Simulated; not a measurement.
# V_Li (site 2) in Li3As (P6_3/mmc), charge +1

One charge state (+1) of a vacancy in Li3As (P6_3/mmc), run in a cell of 72 host atoms with 1 Li taken out.

Main program and level: unnamed code; plane-wave PAW DFT, LDA and PBEsol; relaxation and single points of a defect supercell at fixed charge in a uniform background.

## 1. Set-up

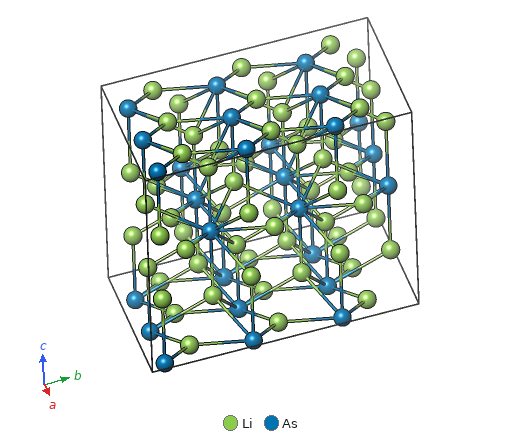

The cell as given, slightly off an axis (lithium green, arsenic blue). Some periodic images of atoms are drawn too.

The cell holds 71 atoms: 53 Li and 18 As. Its edges and angles: a = 12.773 Å, b = 12.773 Å, c = 7.598 Å, α = 90.0°, β = 90.0°, γ = 120.0°. It derives from Li3As (space group P6_3/mmc). Nearest the centre at fractional (0.667, 0.667, 0.750): As48 at 2.46 Å, As40 at 2.46 Å, As71 at 2.46 Å, Li62 at 2.76 Å, Li59 at 2.76 Å, Li38 at 2.76 Å, Li35 at 2.76 Å, Li69 at 2.76 Å. The cell carries charge +1.

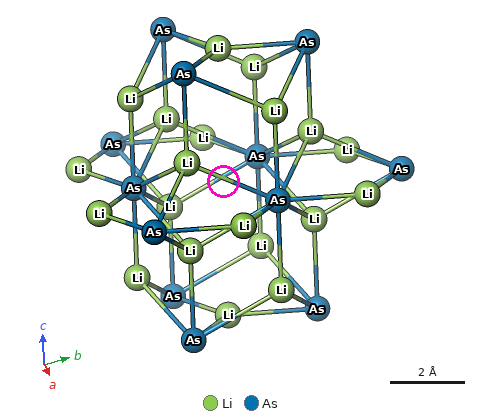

The atoms within 5 Å of the centre. A ring marks the centre wherever it is empty.

Coordinates:

```xyz
71
Lattice="12.7731 0.0000 0.0000 -6.3865 11.0618 0.0000 0.0000 0.0000 7.5985" Properties=species:S:1:pos:R:3 pbc="T T T"
Li    0.0000    0.0000    1.8996
Li    0.0000    0.0000    5.6989
Li    0.0000    2.4582    4.4467
Li    2.1288    1.2291    0.6475
Li    2.1288    1.2291    3.1518
Li    0.0000    2.4582    6.9510
As    0.0000    2.4582    1.8996
As    2.1288    1.2291    5.6989
Li   -2.1288    3.6873    1.8996
Li   -2.1288    3.6873    5.6989
Li   -2.1288    6.1455    4.4467
Li    0.0000    4.9164    0.6475
Li    0.0000    4.9164    3.1518
Li   -2.1288    6.1455    6.9510
As   -2.1288    6.1455    1.8996
As    0.0000    4.9164    5.6989
Li   -4.2577    7.3745    1.8996
Li   -4.2577    7.3745    5.6989
Li   -4.2577    9.8327    4.4467
Li   -2.1288    8.6036    0.6475
Li   -2.1288    8.6036    3.1518
Li   -4.2577    9.8327    6.9510
As   -4.2577    9.8327    1.8996
As   -2.1288    8.6036    5.6989
Li    4.2577    0.0000    1.8996
Li    4.2577    0.0000    5.6989
Li    4.2577    2.4582    4.4467
Li    6.3865    1.2291    0.6475
Li    6.3865    1.2291    3.1518
Li    4.2577    2.4582    6.9510
As    4.2577    2.4582    1.8996
As    6.3865    1.2291    5.6989
Li    2.1288    3.6873    1.8996
Li    2.1288    3.6873    5.6989
Li    2.1288    6.1455    4.4467
Li    4.2577    4.9164    0.6475
Li    4.2577    4.9164    3.1518
Li    2.1288    6.1455    6.9510
As    2.1288    6.1455    1.8996
As    4.2577    4.9164    5.6989
Li    0.0000    7.3745    1.8996
Li    0.0000    7.3745    5.6989
Li    0.0000    9.8327    4.4467
Li    2.1288    8.6036    0.6475
Li    2.1288    8.6036    3.1518
Li    0.0000    9.8327    6.9510
As    0.0000    9.8327    1.8996
As    2.1288    8.6036    5.6989
Li    8.5154    0.0000    1.8996
Li    8.5154    0.0000    5.6989
Li    8.5154    2.4582    4.4467
Li   10.6442    1.2291    0.6475
Li   10.6442    1.2291    3.1518
Li    8.5154    2.4582    6.9510
As    8.5154    2.4582    1.8996
As   10.6442    1.2291    5.6989
Li    6.3865    3.6873    1.8996
Li    6.3865    3.6873    5.6989
Li    6.3865    6.1455    4.4467
Li    8.5154    4.9164    0.6475
Li    8.5154    4.9164    3.1518
Li    6.3865    6.1455    6.9510
As    6.3865    6.1455    1.8996
As    8.5154    4.9164    5.6989
Li    4.2577    7.3745    1.8996
Li    4.2577    9.8327    4.4467
Li    6.3865    8.6036    0.6475
Li    6.3865    8.6036    3.1518
Li    4.2577    9.8327    6.9510
As    4.2577    9.8327    1.8996
As    6.3865    8.6036    5.6989
```

Screening for the image-charge correction: ε∞ = (7.40, 7.40, 7.57), ε0 = (11.50, 11.50, 11.92), computed on the host (DFPT, LDA).

The cell's shortest repeat is 7.6 Å.

## 2. Relaxing the atoms, LDA

Each atom starts 0.03 Å or so off its site in a random direction: a symmetric start keeps its symmetry, and would miss off-centre moves and Jahn–Teller distortions. Forces are taken at the zone centre alone. The cell holds 1 electron fewer than the neutral one, with a uniform background that keeps it neutral on the whole.

File qp1.relax/input.yaml:

```yaml
crystal:
  lattice:
    - [4.25769569, -3.0e-08, 0.0]
    - [-2.12884782, 3.68727265, 0.0]
    - [0.0, 0.0, 7.59847795]
  atoms:
    - { symbol: Li, position: [0.0, 0.0, 0.25] }
    - { symbol: Li, position: [0.0, 0.0, 0.75] }
    - { symbol: Li, position: [0.33333333, 0.66666667, 0.58520882] }
    - { symbol: Li, position: [0.66666667, 0.33333333, 0.08520882] }
    - { symbol: Li, position: [0.66666667, 0.33333333, 0.41479118] }
    - { symbol: Li, position: [0.33333333, 0.66666667, 0.91479118] }
    - { symbol: As, position: [0.33333333, 0.66666667, 0.25] }
    - { symbol: As, position: [0.66666667, 0.33333333, 0.75] }
  supercell: [3, 3, 1]
  defects: [{ vacancy: 65 }]
total_charge: 1
basis:
  ecutwfc: 420
  xc_grid: 2
hamiltonian:
  xc: lda
kpoints:
  mp_grid: { grid: [1, 1, 1] }
scf:
  occupations: { method: fixed }
  max_iter: 80
output:
  forces: true
  charged_corrections: { epsilon: [7.4, 7.4, 7.57], static_epsilon: [11.5, 11.5, 11.92] }
relax:
  f_tol: 0.02
  max_steps: 80
  random_displacement: { amplitude: 0.03, seed: 606 }
checkpoint:
  write: "../qp1.relax.run"
  compress: false
  write_wavefunctions: true
  write_every: 100000
```

On the command line:

```sh
dft run input.yaml --threads 4 --pin off --max-ram 6594MiB --backend cpu --events-out ev --progress --plain --runs-dir out
```

Numbers of over 12 decimals in the logs are rounded to 6 here.

What it wrote:

```text
[... repeated set-up lines and file paths are left out, and long positions are rounded to six places ...]
Engine: dft, x86_64-unknown-linux-gnu
Pseudopotentials: kind: paw
Pseudopotential: Li, paw, valence charge 3, recommended cutoff 420 eV (normal), Li.paw
Pseudopotential: As, paw, valence charge 15, recommended cutoff 420 eV (normal), As.paw
Functional definition: SPW92
  exchange = slater_x
  correlation = pw_c
Crystal: 71 atoms, lattice volume = 1073.616 Å³
Basis set: ecut = 420 eV, 20953 PW (Γ), exchange–correlation on 180×180×108 points (8 copies of the dense FFT grid, shifted against one another)
Bands: 285, of which v1, the nominal top of the filled ones, is band 214 counted from 1 (213 counted from 0)
Symmetry: 1 space group operations
k-points: 1
Non-local potential: Li, projectors of the file, l = 0: 3, l = 1: 2, l = 2: 1
Non-local potential: As, projectors of the file, l = 0: 2, l = 1: 2, l = 2: 3, l = 3: 1
PAW form: soft (Blöchl's): semilocal exchange-correlation on the pseudo side does not see the compensation charge
PAW frozen core: As, regenerated for the run's functional, and the local potential with it (the file was generated under x = pbe(κ = 0.804, μ = 0.219515), c = pbe(β = 0.066725))
PAW one-centre angular grid: Li, 110 points (default); XC on 64 Gauss nodes
PAW one-centre angular grid: As, 590 points (default); XC on 64 Gauss nodes
Initial density: superposition of atomic densities (neutral atoms scaled as one to the charged cell's electrons: chi_scale 0, normalization atom), corrected by the library's trained network
Initial wavefunctions: pseudopotential atomic-orbital guess
Functional: x = slater, c = lda
SCF iter   1: F=—  HF=-96667.416252 eV  |F-HF|=—  |Δ(HF+E_count)|=         —  Δρ=8.71e-3  dr2=1.54e0  ethr=1.77e-3  ⟨swp⟩=5.0  Hψ=757  notcnv=0  defer=68
preconditioner: auto → Resta (q_TF=auto, 2.341 Å⁻¹)  ε∞=3.1  [insulator: Δε(μ)=0.008 eV  Ē_g=9.350 eV  n_scr=232 (ndim 8)  ℏωp=13.5 eV  f_vac=0.003  ε∞_Penn≈3.1]
SCF iter   2: F=—  HF=-96666.992357 eV  |F-HF|=—  |Δ(HF+E_count)|=   4.24e-1  Δρ=5.75e-3  dr2=9.93e-1  ethr=3.61e-4  ⟨swp⟩=3.0  Hψ=347  notcnv=0  defer=69
SCF iter   3: F=—  HF=-96666.865324 eV  |F-HF|=—  |Δ(HF+E_count)|=   1.27e-1  Δρ=4.12e-3  dr2=6.10e-1  ethr=2.32e-4  ⟨swp⟩=3.0  Hψ=275  notcnv=0  defer=69
SCF iter   4: F=—  HF=-96666.768130 eV  |F-HF|=—  |Δ(HF+E_count)|=   9.72e-2  Δρ=2.69e-3  dr2=1.66e-1  ethr=1.43e-4  ⟨swp⟩=2.0  Hψ=242  notcnv=0  defer=69
SCF iter   5: F=—  HF=-96666.817672 eV  |F-HF|=—  |Δ(HF+E_count)|=   4.95e-2  Δρ=4.05e-3  dr2=4.54e-1  ethr=3.88e-5  ⟨swp⟩=3.0  Hψ=275  notcnv=0  defer=69  recentre
SCF iter   6: F=—  HF=-96666.776860 eV  |F-HF|=—  |Δ(HF+E_count)|=   4.08e-2  Δρ=3.34e-3  dr2=2.40e-1  ethr=3.88e-5  ⟨swp⟩=2.0  Hψ=274  notcnv=0  defer=69
SCF iter   7: F=—  HF=-96666.766683 eV  |F-HF|=—  |Δ(HF+E_count)|=   1.02e-2  Δρ=3.09e-3  dr2=2.17e-1  ethr=3.88e-5  ⟨swp⟩=1.0  Hψ=218  notcnv=0  defer=68
SCF iter   8: F=—  HF=-96666.791864 eV  |F-HF|=—  |Δ(HF+E_count)|=   2.52e-2  Δρ=3.43e-3  dr2=3.00e-1  ethr=3.88e-5  ⟨swp⟩=2.0  Hψ=275  notcnv=0  defer=69
SCF iter   9: F=—  HF=-96666.781850 eV  |F-HF|=—  |Δ(HF+E_count)|=   1.00e-2  Δρ=3.18e-3  dr2=2.42e-1  ethr=3.88e-5  ⟨swp⟩=1.0  Hψ=218  notcnv=0  defer=67
SCF iter  10: F=—  HF=-96666.769974 eV  |F-HF|=—  |Δ(HF+E_count)|=   1.19e-2  Δρ=2.82e-3  dr2=1.90e-1  ethr=3.88e-5  ⟨swp⟩=1.0  Hψ=218  notcnv=0  defer=67
[...]
SCF iter  74: F=—  HF=-96666.760283 eV  |F-HF|=—  |Δ(HF+E_count)|=   8.57e-6  Δρ=2.52e-3  dr2=1.49e-1  ethr=3.41e-5  ⟨swp⟩=1.0  Hψ=218  notcnv=0  defer=67
SCF iter  75: F=—  HF=-96666.760271 eV  |F-HF|=—  |Δ(HF+E_count)|=   1.17e-5  Δρ=2.52e-3  dr2=1.49e-1  ethr=3.41e-5  ⟨swp⟩=1.0  Hψ=218  notcnv=0  defer=67
SCF iter  76: F=—  HF=-96666.760258 eV  |F-HF|=—  |Δ(HF+E_count)|=   1.37e-5  Δρ=2.52e-3  dr2=1.49e-1  ethr=3.41e-5  ⟨swp⟩=1.0  Hψ=218  notcnv=0  defer=67
SCF iter  77: F=—  HF=-96666.761071 eV  |F-HF|=—  |Δ(HF+E_count)|=   8.13e-4  Δρ=2.90e-3  dr2=2.02e-1  ethr=3.41e-5  ⟨swp⟩=1.0  Hψ=218  notcnv=0  defer=67
SCF iter  78: F=—  HF=-96666.760830 eV  |F-HF|=—  |Δ(HF+E_count)|=   2.41e-4  Δρ=2.89e-3  dr2=2.01e-1  ethr=3.41e-5  ⟨swp⟩=1.0  Hψ=507  notcnv=0
SCF iter  79: F=—  HF=-96666.761342 eV  |F-HF|=—  |Δ(HF+E_count)|=   5.12e-4  Δρ=2.92e-3  dr2=2.03e-1  ethr=3.41e-5  ⟨swp⟩=1.0  Hψ=507  notcnv=0
SCF iter  80: F=—  HF=-96666.760666 eV  |F-HF|=—  |Δ(HF+E_count)|=   6.76e-4  Δρ=2.74e-3  dr2=1.82e-1  ethr=3.41e-5  ⟨swp⟩=1.0  Hψ=507  notcnv=0
Error: did not converge after 80 iterations: dr2 = 1.82e-1 (threshold 1.00e-5), under the density mixer `msr1`, which `scf.mixing.algorithm: auto` chose by the deck's other keys (type `scf.mixing.algorithm: msr1` to keep it); [...]
```

It took 32 s on 4 threads of Intel Xeon Platinum 8488C (Sapphire Rapids), shared host; peak memory 1.1 GiB.

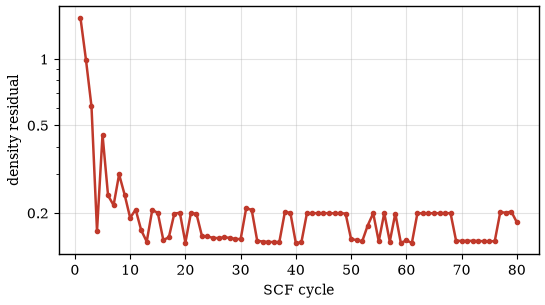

Residual by cycle in this run.

The run stopped without converging, so none of its numbers is a property of the system.

After 80 cycles the residual stands at 0.18, against 0.15 at cycle 41 and a least value of 0.15. The cap of 80 cycles in the input ended the loop.

The program's message: “Error: did not converge after 80 iterations: dr2 = 1.82e-1 (threshold 1.00e-5), under the density mixer `msr1`, which `scf.mixing.algorithm: auto` chose by the deck's other keys (type `scf.mixing.algo …”

## 3. Relaxation

Random displacements of about 0.03 Å break the site symmetry at the start, so that the relaxation can reach a distorted minimum if there is one. Forces are taken at the zone centre alone. The cell holds 1 electron fewer than the neutral one, with a uniform background that keeps it neutral on the whole.

The mend: a small smearing, so that levels that cross can share an electron.

qp1.relax_smeared/input.yaml, as its differences from qp1.relax/input.yaml of step 2:

```diff
@@ -25,3 +25,3 @@
 scf:
-  occupations: { method: fixed }
+  occupations: { method: fermi_dirac, width: 0.01 }
   max_iter: 80
@@ -35,3 +35,3 @@
 checkpoint:
-  write: "../qp1.relax.run"
+  write: "../qp1.relax_smeared.run"
   compress: false
```

What it wrote:

```text
[...]
Crystal: 71 atoms, lattice volume = 1073.616 Å³
Basis set: ecut = 420 eV, 20953 PW (Γ), exchange–correlation on 180×180×108 points (8 copies of the dense FFT grid, shifted against one another)
Bands: 285, of which v1, the nominal top of the filled ones, is band 214 counted from 1 (213 counted from 0)
Symmetry: 1 space group operations
k-points: 1
[...]
SCF iter   1: F=—  HF=-96667.440804 eV  |F-HF|=—  |Δ(HF+E_count)|=         —  Δρ=8.12e-3  dr2=1.24e0  ethr=1.77e-3  ⟨swp⟩=6.0  Hψ=1090  notcnv=0  defer=40
[...]
SCF iter  10: F=-96666.787917 eV  HF=-96666.787920 eV  |F-HF|=3.20e-6  |Δ(HF+E_count)|=   5.11e-6  Δρ=7.20e-6  dr2=3.84e-6  ethr=2.34e-9  ⟨swp⟩=3.0  Hψ=675  notcnv=0
SCF 1 converged in 10 iterations: F = -96666.787917 eV  dr2 = 3.84e-6
[...]
relax step   1: F+E_penalty+E_count = -96666.78791690 eV  Δ(F+E_penalty+E_count) = +0.000e0 eV  max|allowed force component| = 3.070e-1 eV/Å  Δτ_max = 0.0000 Å  (10 SCF iters, dr2 threshold 1.00e-5 eV, accepted)
[... the SCF cycles and remarks between the steps are left out from here to the last step ...]
relax step   2: F+E_penalty+E_count = -96667.02740640 eV  Δ(F+E_penalty+E_count) = -2.395e-1 eV  max|allowed force component| = 1.638e-1 eV/Å  Δτ_max = 0.1948 Å  (10 SCF iters, dr2 threshold 5.89e-6 eV, accepted)
relax step   3: F+E_penalty+E_count = -96667.08450583 eV  Δ(F+E_penalty+E_count) = -5.710e-2 eV  max|allowed force component| = 3.346e-2 eV/Å  Δτ_max = 0.0704 Å  (9 SCF iters, dr2 threshold 1.68e-6 eV, accepted)
SCF iter   1: F=—  HF=-96667.100582 eV  |F-HF|=—  |Δ(HF+E_count)|=         —  Δρ=2.22e-3  dr2=4.48e-2  ethr=3.99e-4  ⟨swp⟩=6.0  Hψ=927  notcnv=0  defer=15
[...]
SCF iter  10: F=-96667.091962 eV  HF=-96667.091962 eV  |F-HF|=3.68e-8  |Δ(HF+E_count)|=   1.23e-8  Δρ=8.64e-7  dr2=3.77e-8  ethr=2.34e-11  ⟨swp⟩=4.0  Hψ=676  notcnv=0
SCF 4 converged in 10 iterations: F = -96667.091962 eV  dr2 = 3.77e-8
relax step   4: F+E_penalty+E_count = -96667.09196156 eV  Δ(F+E_penalty+E_count) = -7.456e-3 eV  max|allowed force component| = 1.399e-2 eV/Å  Δτ_max = 0.1043 Å  (10 SCF iters, accepted)
NSCF: frozen V_eff on 1 k-points
the band table was solved once a step of the walk had ended and its energy, with any forces and stress, was formed, with the checks that follow a solve (1136 applications of the Hamiltonian). They found nothing against the state; [...]
SCF converged after 10 iterations
Free energy (F): -96667.091962 eV
[...]
Internal energy: -96667.064237 eV  (E = F + TS)
E sigma→0 (E₀):  -96667.078099 eV
Entropy (-TS):   -0.027725 eV (-0.390 meV/atom)
Fermi energy:    4.711427 eV
[...]
--- Forces (eV/Å), atoms counted from 1 ---
  atom   1  Li    -0.00006404    -0.00191323    -0.00551605
  atom   2  Li    -0.00054555     0.00071101    -0.00970089
  [... 32 atoms left out ...]
  atom  35  Li     0.00001091     0.00128621     0.00992888
  [... 2 atoms left out ...]
  atom  38  Li    -0.00431792    -0.00200469    -0.00403097
  [... 1 atom left out ...]
  atom  40  As     0.00000729    -0.00157960     0.01109267
  [... 3 atoms left out ...]
  atom  44  Li     0.00213061    -0.00121398    -0.00189239
  [... 3 atoms left out ...]
  atom  48  As    -0.00070679     0.00015209     0.00978849
  [... 10 atoms left out ...]
  atom  59  Li    -0.00022026    -0.00039214     0.01211225
  [... 2 atoms left out ...]
  atom  62  Li     0.00360341    -0.00245580    -0.00594072
  [... 3 atoms left out ...]
  atom  66  Li    -0.00000741    -0.00022978     0.00991633
  [... 2 atoms left out ...]
  atom  69  Li     0.00034065     0.00520307    -0.00384113
  [... 1 atom left out ...]
  atom  71  As     0.00065649     0.00207063     0.01036410
  max |Σ_I F_I| component: 2.04e-5 eV/Å
--- Charged-cell corrections in eV (Makov–Payne, q = +1.000 e, ε = [11.500, 11.500, 11.920]) ---
  F (periodic)     = -96667.091962  (uncorrected; the corrections below are reported, never added to it)
  E_corr1          = +0.160100  (monopole, q²α_M/2ε̄L, of the cell on which ε is isotropic)
  F Makov-Payne    = -96666.931862  (F + E_corr1; no measured alignment; for a localised charge, not one spread in a band: unchecked)
  no potential alignment in this run, which stands beside a crystal: run the host's input off dft write-host-input, and read the two finished runs by dft place-levels (neither reads a slab, a wire or a sheet, whose cell leaves a vacuum)
--- Band table (eV) ---
[...]
--- Relaxed structure (4 steps of the walk, 4 accepted, 0 SCFs on fresh bases) ---
  F+E_penalty+E_count = -96667.09196156 eV   max|allowed force component| = 1.399e-2 eV/Å
  atoms:
    - { symbol: Li, position: [0.000253, -7.449134184067732e-5, 0.243187] }
    - { symbol: Li, position: [-0.002689, -0.000511, 0.743978] }
    [... 32 atoms left out ...]
    - { symbol: Li, position: [0.472987, 0.569316, 0.585695] }
    [... 2 atoms left out ...]
    - { symbol: Li, position: [0.459258, 0.563066, 0.910506] }
    [... 1 atom left out ...]
    - { symbol: As, position: [0.553892, 0.441005, 0.748486] }
    [... 3 atoms left out ...]
    - { symbol: Li, position: [0.555358, 0.778528, 0.083140] }
    [... 3 atoms left out ...]
    - { symbol: As, position: [0.553909, 0.779144, 0.748547] }
    [... 10 atoms left out ...]
    - { symbol: Li, position: [0.763001, 0.570555, 0.585583] }
    [... 2 atoms left out ...]
    - { symbol: Li, position: [0.770361, 0.562060, 0.910570] }
    [... 3 atoms left out ...]
    - { symbol: Li, position: [0.763260, 0.860186, 0.585741] }
    [... 2 atoms left out ...]
    - { symbol: Li, position: [0.770489, 0.873654, 0.910593] }
    [... 1 atom left out ...]
    - { symbol: As, position: [0.892016, 0.779127, 0.748516] }
```

It took 30 s on 4 threads; peak memory 1.3 GiB.

Relaxation path:

| step | energy less that of the first step (eV) | largest force component (eV/Å) |
| --- | --- | --- |
| 1 | 0.0000 | 0.3070 |
| 2 | -0.2395 | 0.1638 |
| 3 | -0.2966 | 0.0335 |
| 4 | -0.3040 | 0.0140 |

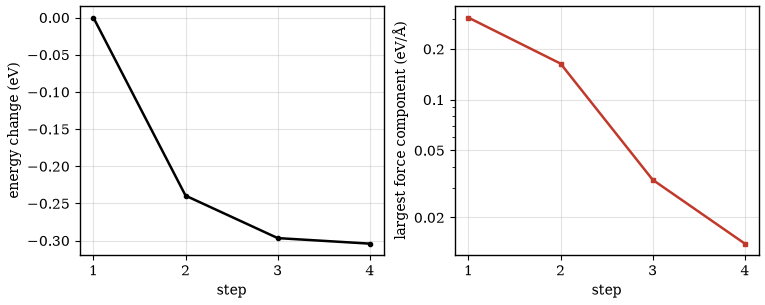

Energy and largest force along the relaxation.

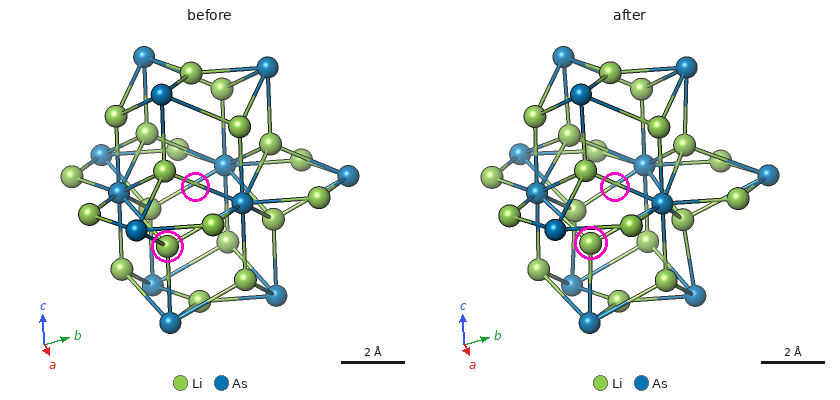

Before and after: the atoms that start within 5 Å of the centre. Li59, which moves most, is ringed if it is among them. A ring with no atom in it marks the empty centre.

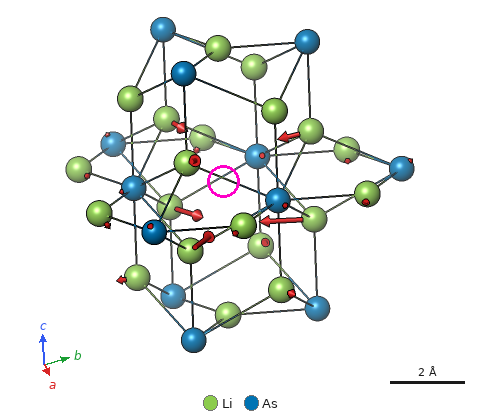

Displacements in the relaxation from the typed sites near the centre, exaggerated, the mean shift taken out; the longest in the cell stands for 0.33 Å. A ring marks the centre wherever it is empty.

The atoms that moved most (Å, from the sites as typed, ahead of the random displacement, the mean shift of all atoms taken out):

| atom | dx | dy | dz | length |
| --- | --- | --- | --- | --- |
| Li59 | -0.285 | 0.168 | 0.006 | 0.331 |
| Li35 | 0.276 | 0.155 | 0.007 | 0.316 |
| Li66 | -0.003 | -0.315 | 0.007 | 0.315 |
| Li69 | 0.003 | -0.166 | -0.029 | 0.169 |
| Li38 | 0.140 | 0.086 | -0.029 | 0.167 |
| Li62 | -0.137 | 0.074 | -0.029 | 0.159 |
| Li61 | -0.111 | 0.057 | 0.044 | 0.132 |
| Li13 | 0.100 | 0.066 | 0.039 | 0.126 |

The largest force component ends at 0.0140 eV/Å, within the tolerance of 0.02 eV/Å. The energy fell by 0.30 eV, counted from the randomly displaced start.

Neighbours of the ideal centre at the end:

| atom | distance (Å) |
| --- | --- |
| Li59 | 2.468 |
| Li66 | 2.478 |
| Li35 | 2.480 |
| As48 | 2.492 |
| As71 | 2.493 |
| As40 | 2.496 |
| Li69 | 2.595 |
| Li38 | 2.598 |
| Li62 | 2.607 |

(Continued in part 2 of 2.)

[Logs are printed without paths, hosts, clocks, repeated set-up lines and the standing remarks that a program may print on its own settings, such as how far it seeks lower states.]

[Hosts, paths, dates, database ids (printed as entryN), source tags and the programs' standing remarks are cut or masked in the printed files.]

[A defect's name tells the site on which it was built; relaxed atoms can leave that site.]

[For some hosts the program warned that the k-mesh of the response run may be too coarse for force constants and the static dielectric constant; such warnings are not shown here.]
